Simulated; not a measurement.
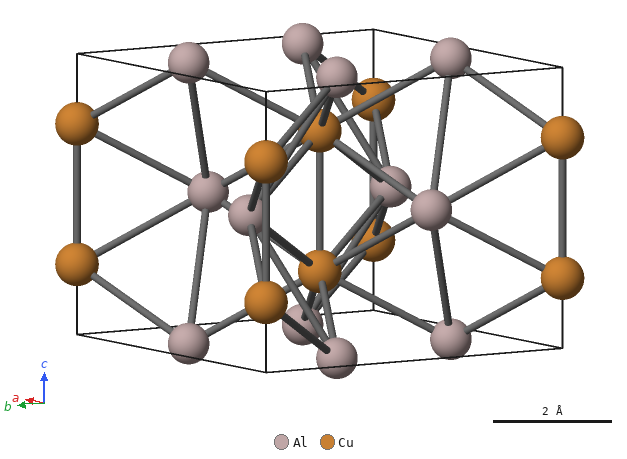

A ball-and-stick rendering, viewed from a general direction. The wireframe shows the conventional unit cell.

Al2Cu, space group I4/mcm (No. 140), a = 5.99 Å, b = 5.99 Å, c = 4.83 Å, α = 90.00°, β = 90.00°, γ = 90.00°.

The calculation: unnamed code, DFT PBEsol, scalar-relativistic, plane waves, PAW, with plane waves up to 420 eV, k-points about 0.12 Å⁻¹ apart, Gaussian smearing of 0.15 eV, no spin polarisation.

> Metal or not?

A metal: bands cross the Fermi level.

> What is the pressure at this volume?

The computed pressure is 0.0 GPa, close to zero.

Starting structure: a structure as deposited in the Crystallography Open Database. Earlier steps of the study, as a rule a relaxation of our own, may have changed the cell and positions, so they can lie some per cent off the listed ones. It was run through an electronic-structure code as a DFT input.

Cost: the PBEsol single point behind this (6 atoms in its input) took 56 s (wall time) on one thread of Intel Xeon Platinum 8259CL (Skylake/Cascade Lake), with a peak memory of 0.76 GiB. The host was shared, and the program was a development build.
